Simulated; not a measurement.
# From PBEsol to G0W0: WSe2 (layers cut from the bulk crystal)

Aim: the quasiparticle gap of WSe2 (layers cut from the bulk crystal), starting from PBEsol.

Program: an electronic-structure code. Level of theory: PBEsol, then G0W0 on it, plane waves, PAW. Results are calculated unless marked as measured.

**1. The starting structure**

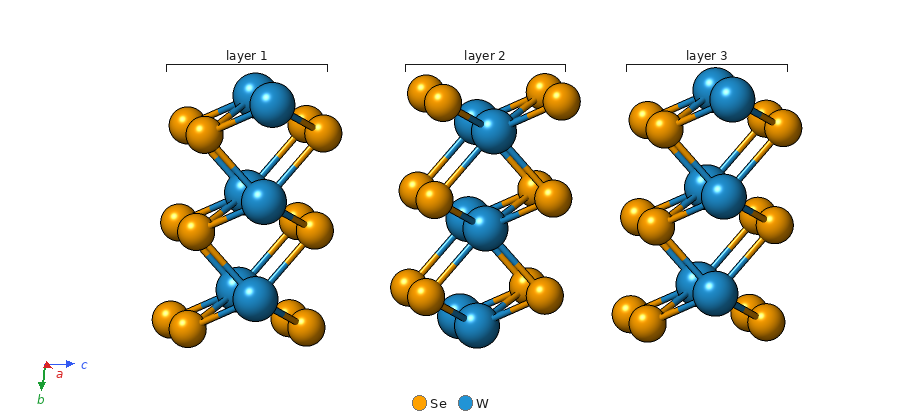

The cell as given, from the side, with the c axis across the page (selenium orange, tungsten blue). 2×3×1 cells are drawn.

The cell holds 9 atoms: 6 Se and 3 W. Its edges and angles: a = 3.290 Å, b = 3.290 Å, c = 59.800 Å, α = 90.0°, β = 90.0°, γ = 120.0°. It derives from WSe2. Regions: layer 1, 3 atoms (2 Se and 1 W); layer 2, 3 atoms (2 Se and 1 W); layer 3, 3 atoms (2 Se and 1 W). Vacuum lies along c.

The start is a generated structure, not a measured one. At the settings of the band run the largest force is still 0.10 eV/Å. Spin-orbit coupling is left out unless a step names it. The Coulomb interaction is cut off across the vacuum.

The logs state that the PAW files were generated under PBE.

**2. Relaxing the structure**

The structure is relaxed first.

This step: DFT, PBEsol-D3(BJ), plane waves, PAW; PAW set soft_1.

input.yaml reads:

```yaml
crystal:
  lattice:
    - [3.29, 0.0, 0.0]
    - [-1.645, 2.8492235785, 0.0]
    - [0.0, 0.0, 59.8]
  atoms:
    - { symbol: Se, position: [0.33333333, 0.66666667, 0.3635764243] }
    - { symbol: W, position: [0.66666667, 0.33333333, 0.3915551863] }
    - { symbol: Se, position: [0.33333333, 0.66666667, 0.4195339483] }
    - { symbol: Se, position: [0.66666667, 0.33333333, 0.472021238] }
    - { symbol: W, position: [0.33333333, 0.66666667, 0.5] }
    - { symbol: Se, position: [0.66666667, 0.33333333, 0.527978762] }
    - { symbol: Se, position: [0.33333333, 0.66666667, 0.5804660517] }
    - { symbol: W, position: [0.66666667, 0.33333333, 0.6084448137] }
    - { symbol: Se, position: [0.33333333, 0.66666667, 0.6364235757] }
  periodic: [true, true, false]
kpoints:
  mp_grid: { grid: [9, 9, 1] }
hamiltonian:
  xc: pbesol
  dispersion: d3bj
  pseudopotentials: { kind: paw, paw: { folder: soft_1 }, xc_functional: pbe }
scf:
  occupations: { method: fermi_dirac, width: 0.02 }
relax:
  f_tol: 0.01
  max_steps: 100
  cell: {}
```

The run is started by

```bash
$ dft run input.yaml --threads 2 --pin off --max-ram 92160MiB --backend cuda --events-out ev --progress --plain --runs-dir out --devices 1 --max-vram 13GiB
```

Numbers of over 12 decimals in the logs are rounded to 6 here.

Output:

```text
GPUs: using 1 of 1 available (devices: 1).
Engine: dft, x86_64-unknown-linux-gnu
Pseudopotentials: kind: paw
Pseudopotential: Se, paw, valence charge 16, recommended cutoff 420 eV (normal), soft_1/Se.paw
Pseudopotential: W, paw, valence charge 14, recommended cutoff 420 eV (normal), soft_1/W.paw
Functional definition: PBEsol
  exchange = pbesol_x
  correlation = pbesol_c
device memory: the entry about to start is reckoned to put 4.2 GiB on a device that reports 52.4 GiB free (of which the cap on the GPU budget leaves the run 13.0 GiB)
GPU FFT provider: cuFFT
GPU libraries: cuBLAS 13.8.2, cuFFT 12.4.0, cuSOLVER 12.3.4
Crystal: 9 atoms, lattice volume = 560.562 Å³
Basis set: ecut = 420 eV, 11191 PW (Γ), exchange–correlation on 48×48×800 points (8 copies of the dense FFT grid, shifted against one another)
Bands: 83, of which v1, the nominal top of the filled ones, is band 69 counted from 1 (68 counted from 0)
Symmetry: 12 space group operations
Space group: P-6m2 (ITA 187), of the structure as read, at distance tolerance 8.2e-5 Å
k-points: 12 of 81 (time reversal used)
Non-local potential: Se, projectors of the file, l = 0: 2, l = 1: 2, l = 2: 3, l = 3: 1
Non-local potential: W, projectors of the file, l = 0: 3, l = 1: 2, l = 2: 2, l = 3: 1
PAW form: soft (Blöchl's): semilocal exchange-correlation on the pseudo side does not see the compensation charge
PAW frozen core: Se, regenerated for the run's functional, and the local potential with it (the file was generated under x = pbe(κ = 0.804, μ = 0.219515), c = pbe(β = 0.066725))
PAW frozen core: W, regenerated for the run's functional, and the local potential with it (the file was generated under x = pbe(κ = 0.804, μ = 0.219515), c = pbe(β = 0.066725))
PAW one-centre angular grid: Se, 590 points (default); XC on 64 Gauss nodes
PAW one-centre angular grid: W, 590 points (default); XC on 64 Gauss nodes
Initial density: superposition of atomic densities (neutral atoms: chi_scale 0, normalization atom)
Initial wavefunctions: pseudopotential atomic-orbital guess
GPU buffer pool allocated for 230400 grid points (all kernels)
GPU transforms: local potential and band sums: pruned to the plane-wave sphere, on 24×24×400
Functional: x = pbesol(κ = 0.804, μ = 0.123457), c = pbesol(β = 0.046)
iter 1 solved again at ethr=2.39e-3 eV; its pass at ethr=3.10e-3 eV (dr2=3.30e0 eV) is discarded
SCF iter   1: F=—  HF=-63327.773328 eV  |F-HF|=—  |Δ(HF+E_count)|=         —  Δρ=1.94e-2  dr2=3.22e0  ethr=2.39e-3  ⟨swp⟩=2.8  Hψ=6867  notcnv=0
preconditioner: auto → Resta (q_TF=auto, 2.160 Å⁻¹)  ε∞=2.7  [insulator: Δε(μ)=1.212 eV  Ē_g=8.909 eV  σ=0.020 eV  W_gap=1.00  n_scr=40 (ndim 8)  ℏωp=11.5 eV  f_vac=0.667  D(μ)=0.00/eV (n_scr^D=0)  ε∞_Penn≈2.7  vacuum switching on, ρ_ref=5.8e-3 e/Å³]
SCF iter   2: F=—  HF=-63326.958792 eV  |F-HF|=—  |Δ(HF+E_count)|=   8.15e-1  Δρ=1.01e-2  dr2=5.00e-1  ethr=2.33e-3  ⟨swp⟩=3.8  Hψ=2205  notcnv=0  defer=14
SCF iter   3: F=—  HF=-63326.864601 eV  |F-HF|=—  |Δ(HF+E_count)|=   9.42e-2  Δρ=4.67e-3  dr2=4.81e-1  ethr=3.62e-4  ⟨swp⟩=4.0  Hψ=2046  notcnv=0  defer=48
SCF iter   4: F=—  HF=-63326.798438 eV  |F-HF|=—  |Δ(HF+E_count)|=   6.62e-2  Δρ=1.55e-3  dr2=2.14e-2  ethr=3.48e-4  ⟨swp⟩=2.8  Hψ=1329  notcnv=0  defer=71
SCF iter   5: F=—  HF=-63326.801265 eV  |F-HF|=—  |Δ(HF+E_count)|=   2.83e-3  Δρ=7.24e-4  dr2=2.44e-2  ethr=1.55e-5  ⟨swp⟩=3.4  Hψ=1862  notcnv=0  defer=69
SCF iter   6: F=—  HF=-63326.799753 eV  |F-HF|=—  |Δ(HF+E_count)|=   1.51e-3  Δρ=2.87e-4  dr2=5.12e-4  ethr=1.55e-5  ⟨swp⟩=2.2  Hψ=1226  notcnv=0  defer=69
SCF iter   7: F=—  HF=-63326.799755 eV  |F-HF|=—  |Δ(HF+E_count)|=   2.62e-6  Δρ=1.13e-4  dr2=2.26e-4  ethr=3.71e-7  ⟨swp⟩=3.2  Hψ=2104  notcnv=0  defer=69
SCF iter   8: F=—  HF=-63326.799746 eV  |F-HF|=—  |Δ(HF+E_count)|=   8.86e-6  Δρ=7.13e-5  dr2=1.09e-4  ethr=1.64e-7  ⟨swp⟩=3.3  Hψ=1676  notcnv=0  defer=69
SCF iter   9: F=—  HF=-63326.799548 eV  |F-HF|=—  |Δ(HF+E_count)|=   1.98e-4  Δρ=2.08e-5  dr2=6.31e-6  ethr=7.93e-8  ⟨swp⟩=2.8  Hψ=1357  notcnv=0  defer=69
SCF iter  10: F=—  HF=-63326.800222 eV  |F-HF|=—  |Δ(HF+E_count)|=   6.73e-4  Δρ=7.34e-6  dr2=3.84e-7  ethr=4.57e-9  ⟨swp⟩=4.0  Hψ=1790  notcnv=0  defer=69
SCF iter  11: F=-63326.800222 eV  HF=-63326.800222 eV  |F-HF|=1.39e-7  |Δ(HF+E_count)|=   3.12e-7  Δρ=2.95e-6  dr2=5.48e-8  ethr=7.25e-11  ⟨swp⟩=7.2  Hψ=4574  notcnv=0
SCF 1 converged in 11 iterations: F = -63326.800222 eV  dr2 = 5.48e-8
  greatest PAW one-centre occupation: 1.000 electrons in one spin orbital (limit 2), on the Se atom at site 5 (counted from 0), in its partial waves of l = 2
relax step   1: F+E_penalty+E_count = -63326.80022202 eV  Δ(F+E_penalty+E_count) = +0.000e0 eV  max|allowed force component| = 2.256e-1 eV/Å  Δτ_max = 0.0000 Å  P = -9.329 N/m  Ω = 560.562 Å³  fix = [c, alpha, beta]  reactions: c +0.000 N/m  (11 SCF iters, dr2 threshold 1.00e-7 eV, accepted)
[... from here on, the SCF cycles and remarks between the steps are left out ...]
relax step   2: F+E_penalty+E_count = -63326.83431886 eV  Δ(F+E_penalty+E_count) = -3.410e-2 eV  max|allowed force component| = 2.016e-1 eV/Å  Δτ_max = 0.1960 Å  P = +9.309 N/m  Ω = 520.171 Å³  energy of the carried Pulay correction = +3.138e-3 eV  fix = [c, alpha, beta]  reactions: c +0.000 N/m  (9 SCF iters, dr2 threshold 9.00e-7 eV, accepted)
relax step   3: F+E_penalty+E_count = -63326.94763450 eV  Δ(F+E_penalty+E_count) = -1.133e-1 eV  max|allowed force component| = 1.761e-1 eV/Å  Δτ_max = 0.1949 Å  P = -1.265 N/m  Ω = 543.061 Å³  energy of the carried Pulay correction = +1.331e-3 eV  fix = [c, alpha, beta]  reactions: c +0.000 N/m  (9 SCF iters, dr2 threshold 9.00e-7 eV, accepted)
relax step   4: F+E_penalty+E_count = -63326.94768186 eV  Δ(F+E_penalty+E_count) = -4.736e-5 eV  max|allowed force component| = 2.353e-1 eV/Å  Δτ_max = 0.0490 Å  P = +1.210 N/m  Ω = 541.455 Å³  energy of the carried Pulay correction = +1.456e-3 eV  fix = [c, alpha, beta]  (8 SCF iters, dr2 threshold 9.00e-7 eV, rejected (line search))
relax step   5: F+E_penalty+E_count = -63326.95219453 eV  Δ(F+E_penalty+E_count) = -4.560e-3 eV  max|allowed force component| = 1.137e-2 eV/Å  Δτ_max = 0.0236 Å  P = -0.076 N/m  Ω = 541.960 Å³  energy of the carried Pulay correction = +1.417e-3 eV  fix = [c, alpha, beta]  reactions: c +0.000 N/m  (14 SCF iters, accepted)
relax step   6: F+E_penalty+E_count = -63326.95274004 eV  Δ(F+E_penalty+E_count) = -5.455e-4 eV  max|allowed force component| = 1.145e-2 eV/Å  Δτ_max = 0.0368 Å  P = -0.270 N/m  Ω = 541.972 Å³  energy of the carried Pulay correction = +1.416e-3 eV  fix = [c, alpha, beta]  reactions: c +0.000 N/m  (10 SCF iters, dr2 threshold 8.08e-9 eV, accepted)
relax step   7: F+E_penalty+E_count = -63326.95287953 eV  Δ(F+E_penalty+E_count) = -1.395e-4 eV  max|allowed force component| = 1.223e-2 eV/Å  Δτ_max = 0.0131 Å  P = +0.057 N/m  Ω = 541.622 Å³  energy of the carried Pulay correction = +1.443e-3 eV  fix = [c, alpha, beta]  reactions: c +0.000 N/m  (8 SCF iters, dr2 threshold 2.63e-8 eV, accepted)
relax step   8: F+E_penalty+E_count = -63326.95291169 eV  Δ(F+E_penalty+E_count) = -3.215e-5 eV  max|allowed force component| = 6.161e-4 eV/Å  Δτ_max = 0.0040 Å  P = +0.001 N/m  Ω = 541.571 Å³  energy of the carried Pulay correction = +1.447e-3 eV  fix = [c, alpha, beta]  reactions: c +0.000 N/m  (7 SCF iters, dr2 threshold 9.35e-9 eV, accepted)
relax step   9: F+E_penalty+E_count = -63326.95145727 eV  Δ(F+E_penalty+E_count) = +1.454e-3 eV  max|allowed force component| = 8.518e-4 eV/Å  Δτ_max = 0.0000 Å  P = -0.001 N/m  Ω = 541.571 Å³  fix = [c, alpha, beta]  reactions: c +0.000 N/m  stress off target by 1.24e-3 N/m on what of the cell is left free  SCF on the basis re-selected at this cell (its energy is not comparable with the rows above)  (9 SCF iters)
basis re-selected at this cell: Δ(F+E_penalty+E_count) = +1.454e-3 eV, ΔP = -0.002 N/m vs the last step (what re-selecting the basis moved, of the pressure what is left beyond the Pulay correction that the steps carried, after the strain that the cell walked since its last selection, with what the two solves' SCF thresholds leave and, on support functions, any second-order correction that the steps lacked; it is no m [...]
SCF converged after 9 iterations
Free energy (F): -63326.951457 eV
Harris-Foulkes:  -63326.951457 eV  (|F-HF|=2.26e-10)
Internal energy: -63326.951457 eV  (E = F + TS)
E sigma→0 (E₀):  -63326.951457 eV
Fermi energy:    -4.270813 eV
--- Per-component energies (eV) ---
  E_band       = -4979.758857
  E_kinetic    = 1942.076842
  E_local      = -1702652.611641  (includes V_loc(G=0)·N_el)
  E_nonlocal   = -2183.803810
  E_hartree    = 850392.241732
  E_xc         = -1310.788069
  E_vxc        = -1242.913728  (∫ρ·V_xc dr)
  E_paw        = -37870.918130  (= ΣΔE_a)
  E_vpaw       = -1626.987441  (= ΣTr[D̂ρ^β])
  E_aug_tail   = -0.001744  (compensation charges beyond the density's cutoff)
  E_ewald      = 828353.842577
  E_disp       = -3.705498  (pairwise vdW)
  E_core_change = 6.716284  (= ΣΔE_core)
  E_smearing   = -0.000000  (= −TS)
  E_closure    = -0.000000  (closes the sum)
  Σ components = -63326.951457   (vs F -63326.951457, Δ=0.00e0)
--- Forces (eV/Å), atoms counted from 1 ---
  atom   1  Se    -0.00000000     0.00000000    -0.00059499
  atom   2  W      0.00000000    -0.00000000    -0.00011842
  atom   3  Se    -0.00000000     0.00000000     0.00085178
  atom   4  Se     0.00000000    -0.00000000    -0.00032614
  atom   5  W      0.00000000     0.00000000     0.00000000
  atom   6  Se     0.00000000    -0.00000000     0.00032614
  atom   7  Se    -0.00000000     0.00000000    -0.00085178
  atom   8  W      0.00000000    -0.00000000     0.00011842
  atom   9  Se    -0.00000000     0.00000000     0.00059499
  max |Σ_I F_I| component: 1.18e-16 eV/Å
--- 2D stress c σ (N/m, compression-positive) ---
       -0.001238       0.000000       0.000000
        0.000000      -0.001238       0.000000
        0.000000       0.000000       0.000000
  P = ½ c Tr σ = -0.0012 N/m
--- Band table (eV; the first three rows and the last of 12) ---
  k-point 0: bands = [... 65 lower, -6.1823, -5.9144, -5.0314, -4.7644, -2.0438, -2.0438, -2.0353, -2.0353, ... 10 higher]
  k-point 1: bands = [... 65 lower, -6.0550, -5.8734, -5.2267, -5.1099, -2.5311, -2.4611, -2.3599, -2.3324, ... 10 higher]
  k-point 2: bands = [... 65 lower, -6.3619, -6.0827, -5.9582, -5.9459, -3.3583, -3.0788, -2.7164, -2.6773, ... 10 higher]
  k-point 11: bands = [... 65 lower, -7.4028, -5.3001, -5.1503, -5.0001, -3.2832, -3.2673, -3.2668, -3.0296, ... 10 higher]
  ° read free of the cell's end (the report's vacuum.weakly_bound_levels)
--- Relaxed structure (8 steps of the walk, 7 accepted, 1 SCFs on fresh bases) ---
  F+E_penalty+E_count = -63326.95145727 eV   max|allowed force component| = 8.518e-4 eV/Å   (the final SCF, on the basis selected at the relaxed cell)
  cell:  # Å, volume = 541.5708 Å³
    - [3.233789, 0.0, 0.0]
    - [-1.616895, 2.800544, 0.0]
    - [0.0, 0.0, 59.8]
  atoms:
    - { symbol: Se, position: [0.333333, 0.666667, 0.368030] }
    - { symbol: W, position: [0.666667, 0.333333, 0.396147] }
    - { symbol: Se, position: [0.333333, 0.666667, 0.424276] }
    - { symbol: Se, position: [0.666667, 0.333333, 0.471906] }
    - { symbol: W, position: [0.333333, 0.666667, 0.500000] }
    - { symbol: Se, position: [0.666667, 0.333333, 0.528094] }
    - { symbol: Se, position: [0.333333, 0.666667, 0.575724] }
    - { symbol: W, position: [0.666667, 0.333333, 0.603853] }
    - { symbol: Se, position: [0.333333, 0.666667, 0.631970] }
```

Elapsed: 56 s, on 1 × NVIDIA H100 80GB HBM3 (shared by 6 runs) with 2 threads of AMD EPYC 7R13 (Zen 3), shared host; peak memory 1.1 GiB.

Relaxation path:

| step | energy less that of the first step (eV) | largest force component (eV/Å) | volume (Å³) |
| --- | --- | --- | --- |
| 1 | 0.0000 | 0.2256 | 560.56 |
| 2 | -0.0341 | 0.2016 | 520.17 |
| 3 | -0.1474 | 0.1761 | 543.06 |
| 4 | -0.1475 | 0.2353 | 541.45 |
| 5 | -0.1520 | 0.0114 | 541.96 |
| 6 | -0.1525 | 0.0115 | 541.97 |
| 7 | -0.1527 | 0.0122 | 541.62 |
| 8 | -0.1527 | 0.0006 | 541.57 |
| 9* | -0.1512 | 0.0009 | 541.57 |

Relaxation steps marked * repeat the geometry before them on a plane-wave basis chosen anew for their cell, so energy and pressure can jump there. Relaxation step 4 was tried and not accepted.

The run keeps the 12 symmetry operations that it works with, so distortions that break them were not tested.

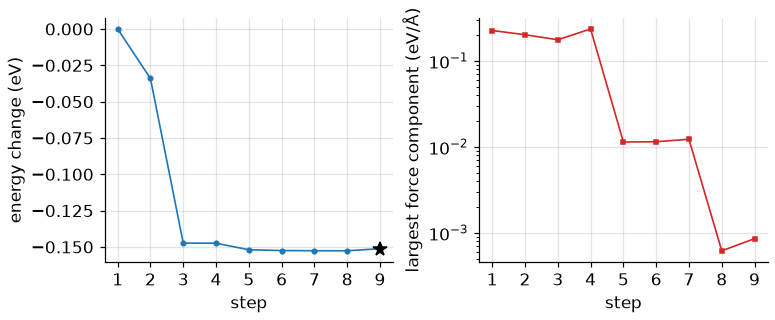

Energy and largest force along the relaxation. Stars mark steps on a basis chosen anew.

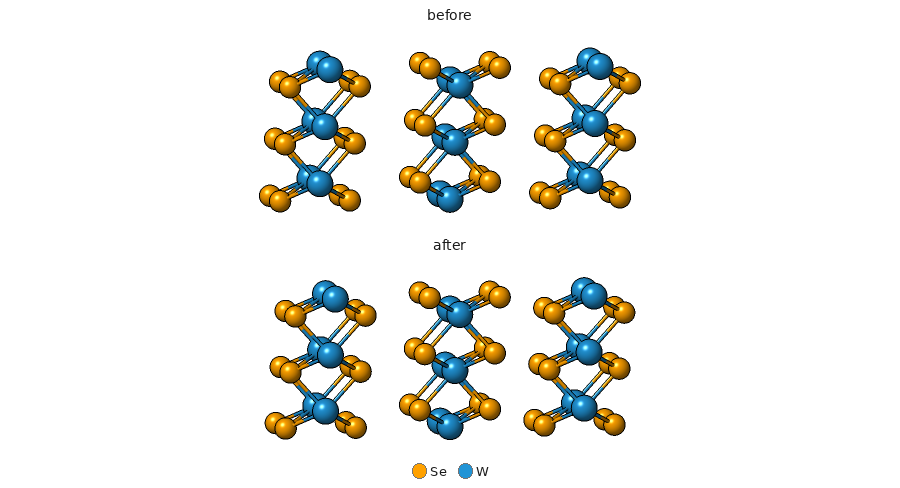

Before and after, at one scale.

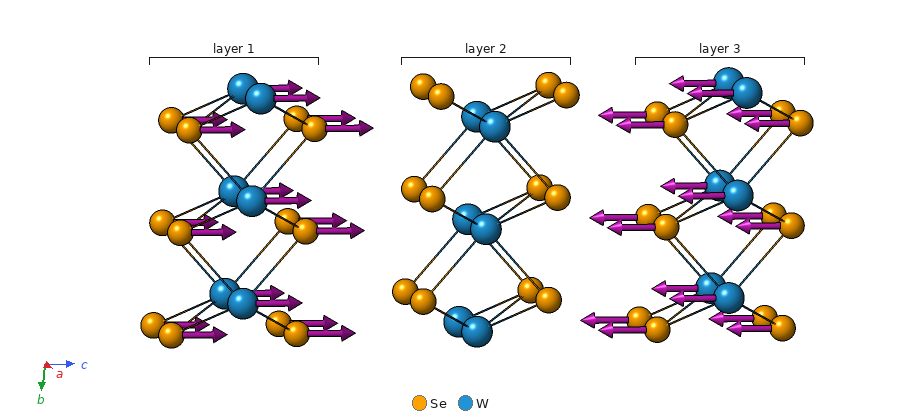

Displacements in the relaxation, exaggerated, measured against the changing cell; the longest in the cell stands for 0.28 Å. 2×3×1 cells are drawn.

```
cell as run  before  after  change
      a (Å)   3.290  3.234  -1.7 %
      b (Å)   3.290  3.234  -1.7 %
```

The atoms that moved most (Å, along periodic axes as changes of fractional coordinates times the final cell, across vacuum about the mean position):

| atom | dx | dy | dz | length |
| --- | --- | --- | --- | --- |
| Se7 | 0.000 | 0.000 | -0.284 | 0.284 |
| Se3 | 0.000 | 0.000 | 0.284 | 0.284 |
| W2 | 0.000 | 0.000 | 0.275 | 0.275 |
| W8 | 0.000 | 0.000 | -0.275 | 0.275 |
| Se9 | 0.000 | 0.000 | -0.266 | 0.266 |
| Se1 | 0.000 | 0.000 | 0.266 | 0.266 |
| Se4 | 0.000 | 0.000 | -0.007 | 0.007 |
| Se6 | 0.000 | 0.000 | 0.007 | 0.007 |

Final coordinates:

```cif
data_structure
_symmetry_space_group_name_H-M 'P 1'
_symmetry_Int_Tables_number 1
_cell_length_a 3.2338
_cell_length_b 3.2338
_cell_length_c 59.8000
_cell_angle_alpha 90.000
_cell_angle_beta 90.000
_cell_angle_gamma 120.000
_cell_volume 541.57
loop_
_atom_site_label
_atom_site_type_symbol
_atom_site_fract_x
_atom_site_fract_y
_atom_site_fract_z
_atom_site_occupancy
Se1 Se 0.33333 0.66667 0.36803 1
W2 W 0.66667 0.33333 0.39615 1
Se3 Se 0.33333 0.66667 0.42428 1
Se4 Se 0.66667 0.33333 0.47191 1
W5 W 0.33333 0.66667 0.50000 1
Se6 Se 0.66667 0.33333 0.52809 1
Se7 Se 0.33333 0.66667 0.57572 1
W8 W 0.66667 0.33333 0.60385 1
Se9 Se 0.33333 0.66667 0.63197 1
```

The program's warnings for this run: band table not solved further.

(Part 1 of 3 ends here.)

[Paths, hosts, dates, memory and timing lines, banners, echoed tables and standing remarks are left out of the program output.]

[Logs are printed without paths, hosts, clocks, repeated set-up lines and the standing remarks that a program may print on its own settings, such as how far it seeks lower states.]

[Runs of the session that timed out or met a known fault of the program may be left out.]

[Cells called generated may have been cut or substituted from an entry of the Crystallography Open Database or the Materials Project.]

[Hosts, paths, dates, database ids (printed as entryN), source tags and the programs' standing remarks are cut or masked in the printed files.]
